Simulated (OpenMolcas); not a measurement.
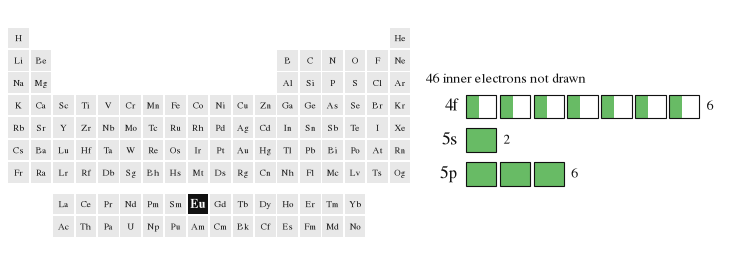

Left, the place of europium in the periodic table; right, the outer shells of the leading configuration of the lowest level: a box for each of the 2l + 1 orbitals, shaded by the share of the shell that is filled, with the electron count at the right.

Multiconfigurational calculation for Eu³⁺ (part 1 of 2)

- system: Eu³⁺, among 8 point charges of −0.5 e at 2.67 Å, square antiprism (D4d), axial distortion 1.17, whose field is part of the energies.
- method: state-averaged CASSCF, active space 6 electrons in the shell 4f, basis ANO-RCC-VTZP, DKH2 scalar Hamiltonian, spin-orbit coupling by RASSI with atomic mean-field integrals (OpenMolcas)

## The program's output (extracts)
```
--- SEWARD ---
Basis set label: EU.ANO-RCC...8S7P5D3F2G1H.

      Electronic valence basis set:
      ------------------
      Associated Effective Charge  63.000000 au
      Associated Actual Charge     63.000000 au
      Nuclear Model: Point charge

      Shell  nPrim  nBasis  Cartesian Spherical Contaminant
         s      25       8        X
         p      22       7        X
         d      15       5                 X
         f      11       3                 X
         g       4       2                 X
         h       2       1                 X
                  Relativistic Douglas-Kroll-Hess integrals:
                    - DKH order of Hamiltonian: 2
                    - DKH order of Properties : 0
                  Atomic mean-field integrals
--- RASSCF ---
Wave function specifications:
      -----------------------------

      Number of closed shell electrons          54
      Number of electrons in active shells       6
      Max number of holes in RAS1 space          0
      Max nr of electrons in RAS3 space          0
      Number of inactive orbitals               27
      Number of active orbitals                  7
      Number of secondary orbitals              70
      Spin quantum number                      3.0
      State symmetry                             1
Orbital specifications:
      -----------------------

      Symmetry species                           1
                                                 a
      Frozen orbitals                            0
      Inactive orbitals                         27
      Active orbitals                            7
      RAS1 orbitals                              0
      RAS2 orbitals                              7
      RAS3 orbitals                              0
      Secondary orbitals                        70
      Deleted orbitals                           0
      Number of basis functions                104
      Number of CSFs                             7
      Number of root(s) required                 7
      Iter CI   SX   CI       RASSCF       Energy    max ROT     max BLB   max BLB  Level Ln srch  Step   QN
          iter iter root      energy       change     param      element    value   shift minimum  type update
 Nr of preliminary CI iterations:   1
      Total energies have been shifted. Add               -10000.00 au
        1   1   11    0  -835.74527412    0.00E+00  -8.48E-02   25  41 1 -2.99E-01*  0.00   0.00    SX    NO
        2   1   12    0  -835.84042338   -9.51E-02* -6.84E-02   24  37 1  1.78E-01*  0.42   0.00    SX    NO
        3   1   12    0  -835.87990290   -3.95E-02* -4.92E-02   17  45 1 -1.25E-01*  0.10   0.00    SX    NO
        4   1   12    0  -835.89022957   -1.03E-02*  4.17E-02   24  37 1  9.55E-02*  0.33   0.00    SX    NO
        5   1   11    0  -835.89981012   -9.58E-03*  1.61E-02   18  43 1  7.22E-02*  0.15   0.57    LS   YES
        6   1   10    0  -835.91181797   -1.20E-02* -1.30E-03   18  43 1  8.64E-03*  0.22   1.10    QN   YES
        7   1    8    0  -835.91191929   -1.01E-04*  5.38E-05   21  54 1  2.75E-04*  0.22   1.02    QN   YES
        8   1    6    0  -835.91191941   -1.26E-07* -1.34E-05   26  39 1  4.09E-05   0.23   1.05    QN   YES
        9   1    5    0  -835.91191941   -3.61E-09  -6.43E-06   23  56 1 -5.91E-06   0.23   1.03    QN   YES
      Convergence after  9 iterations
       10   1    5    0  -835.91191941   -7.82E-11  -6.43E-06   31  40 1  1.26E-06   0.23   1.03    QN   YES
      Natural orbitals and occupation numbers for root  1
      sym 1:  -0.000000   1.000000   1.000000   1.000000   1.000000   1.000000   1.000000
      Natural orbitals and occupation numbers for root  2
      sym 1:   1.000000   1.000000   1.000000   1.000000   1.000000   1.000000   0.000000
      Natural orbitals and occupation numbers for root  3
      sym 1:   1.000000  -0.000000   1.000000   1.000000   1.000000   1.000000   1.000000
::    RASSCF root number  1 Total energy: -10835.91361719
::    RASSCF root number  2 Total energy: -10835.91361719
::    RASSCF root number  3 Total energy: -10835.91196909
::    RASSCF root number  4 Total energy: -10835.91196909
::    RASSCF root number  5 Total energy: -10835.91086155
::    RASSCF root number  6 Total energy: -10835.91086155
::    RASSCF root number  7 Total energy: -10835.91054023
--- RASSCF ---
Wave function specifications:
      -----------------------------

      Number of closed shell electrons          54
      Number of electrons in active shells       6
      Max number of holes in RAS1 space          0
      Max nr of electrons in RAS3 space          0
      Number of inactive orbitals               27
      Number of active orbitals                  7
      Number of secondary orbitals              70
      Spin quantum number                      2.0
      State symmetry                             1
Orbital specifications:
      -----------------------

      Symmetry species                           1
                                                 a
      Frozen orbitals                            0
      Inactive orbitals                         27
      Active orbitals                            7
      RAS1 orbitals                              0
      RAS2 orbitals                              7
      RAS3 orbitals                              0
      Secondary orbitals                        70
      Deleted orbitals                           0
      Number of basis functions                104
      Number of CSFs                           140
      Number of root(s) required               140
      Iter CI   SX   CI       RASSCF       Energy    max ROT     max BLB   max BLB  Level Ln srch  Step   QN
          iter iter root      energy       change     param      element    value   shift minimum  type update
 Nr of preliminary CI iterations:   1
        1   1    0    0-10835.68901416    0.00E+00   0.00E+00   31  65 1 -1.79E-02*  0.00   0.00    SX    NO
      Natural orbitals and occupation numbers for root  1
      sym 1:   0.774431   0.820888   0.908078   0.924130   0.908078   0.889964   0.774431
      Natural orbitals and occupation numbers for root  2
      sym 1:   0.774431   0.889964   0.908078   0.924130   0.908078   0.820888   0.774431
      Natural orbitals and occupation numbers for root  3
      sym 1:   0.911085   0.876920   0.789362   0.768273   0.819072   0.910237   0.925051
::    RASSCF root number  1 Total energy: -10835.80189552
::    RASSCF root number  2 Total energy: -10835.80189552
::    RASSCF root number  3 Total energy: -10835.80138566
::    RASSCF root number  4 Total energy: -10835.80138566
::    RASSCF root number  5 Total energy: -10835.80122551
::    RASSCF root number  6 Total energy: -10835.78578839
::    RASSCF root number  7 Total energy: -10835.78578393
::    RASSCF root number  8 Total energy: -10835.78578393
::    RASSCF root number  9 Total energy: -10835.78576960
::    RASSCF root number 10 Total energy: -10835.78576960
::    RASSCF root number 11 Total energy: -10835.78574295
::    RASSCF root number 12 Total energy: -10835.78574295
::    RASSCF root number 13 Total energy: -10835.78570134
::    RASSCF root number 14 Total energy: -10835.78570131
::    RASSCF root number 15 Total energy: -10835.78564456
::    RASSCF root number 16 Total energy: -10835.78564456
::    RASSCF root number 17 Total energy: -10835.78557922
::    RASSCF root number 18 Total energy: -10835.78557922
::    RASSCF root number 19 Total energy: -10835.78552199
::    RASSCF root number 20 Total energy: -10835.78552199
::    RASSCF root number 21 Total energy: -10835.78550649
::    RASSCF root number 22 Total energy: -10835.78550649
::    RASSCF root number 23 Total energy: -10835.78066297
::    RASSCF root number 24 Total energy: -10835.78066286
::    RASSCF root number 25 Total energy: -10835.78009663
::    RASSCF root number 26 Total energy: -10835.78009663
::    RASSCF root number 27 Total energy: -10835.77967103
::    RASSCF root number 28 Total energy: -10835.77967103
::    RASSCF root number 29 Total energy: -10835.77937782
::    RASSCF root number 30 Total energy: -10835.77937782
--- RASSCF ---
Wave function specifications:
      -----------------------------

      Number of closed shell electrons          54
      Number of electrons in active shells       6
      Max number of holes in RAS1 space          0
      Max nr of electrons in RAS3 space          0
      Number of inactive orbitals               27
      Number of active orbitals                  7
      Number of secondary orbitals              70
      Spin quantum number                      1.0
      State symmetry                             1
Orbital specifications:
      -----------------------

      Symmetry species                           1
                                                 a
      Frozen orbitals                            0
      Inactive orbitals                         27
      Active orbitals                            7
      RAS1 orbitals                              0
      RAS2 orbitals                              7
      RAS3 orbitals                              0
      Secondary orbitals                        70
      Deleted orbitals                           0
      Number of basis functions                104
      Number of CSFs                           588
      Number of root(s) required               162
      Iter CI   SX   CI       RASSCF       Energy    max ROT     max BLB   max BLB  Level Ln srch  Step   QN
          iter iter root      energy       change     param      element    value   shift minimum  type update
 Nr of preliminary CI iterations:   1
        1   1    0    0-10835.68151902    0.00E+00   0.00E+00   31  65 1 -1.96E-02*  0.00   0.00    SX    NO
      Natural orbitals and occupation numbers for root  1
      sym 1:   0.852872   0.854071   0.864452   0.857209   0.864452   0.854071   0.852872
      Natural orbitals and occupation numbers for root  2
      sym 1:   0.843075   0.854819   0.863661   0.867055   0.871391   0.856776   0.843222
      Natural orbitals and occupation numbers for root  3
      sym 1:   0.843222   0.854819   0.871391   0.867055   0.863661   0.856776   0.843075
::    RASSCF root number  1 Total energy: -10835.70834982
::    RASSCF root number  2 Total energy: -10835.70834870
::    RASSCF root number  3 Total energy: -10835.70834870
::    RASSCF root number  4 Total energy: -10835.70353136
::    RASSCF root number  5 Total energy: -10835.70351422
::    RASSCF root number  6 Total energy: -10835.70351422
::    RASSCF root number  7 Total energy: -10835.70346368
::    RASSCF root number  8 Total energy: -10835.70346368
::    RASSCF root number  9 Total energy: -10835.70338203
::    RASSCF root number 10 Total energy: -10835.70338203
::    RASSCF root number 11 Total energy: -10835.70327241
::    RASSCF root number 12 Total energy: -10835.70327232
::    RASSCF root number 13 Total energy: -10835.70313767
::    RASSCF root number 14 Total energy: -10835.70313767
::    RASSCF root number 15 Total energy: -10835.70297972
::    RASSCF root number 16 Total energy: -10835.70297972
::    RASSCF root number 17 Total energy: -10835.70279796
::    RASSCF root number 18 Total energy: -10835.70279796
::    RASSCF root number 19 Total energy: -10835.70258800
::    RASSCF root number 20 Total energy: -10835.70258800
::    RASSCF root number 21 Total energy: -10835.70233951
::    RASSCF root number 22 Total energy: -10835.70233951
::    RASSCF root number 23 Total energy: -10835.70203342
::    RASSCF root number 24 Total energy: -10835.70203342
::    RASSCF root number 25 Total energy: -10835.70164100
::    RASSCF root number 26 Total energy: -10835.70164100
::    RASSCF root number 27 Total energy: -10835.69864839
::    RASSCF root number 28 Total energy: -10835.69863965
::    RASSCF root number 29 Total energy: -10835.69863965
::    RASSCF root number 30 Total energy: -10835.69861518
```

(Continued in part 2.) Outcome of the run: converged.

The OpenMolcas run behind this took 79 s of wall time on one thread of Arm Neoverse V1. Launch command: `OMP_NUM_THREADS=1 MOLCAS_MEM=2252 MOLCAS_PROJECT=a pymolcas a.inp > a.log`. The host was shared with other jobs, which can slow a run.
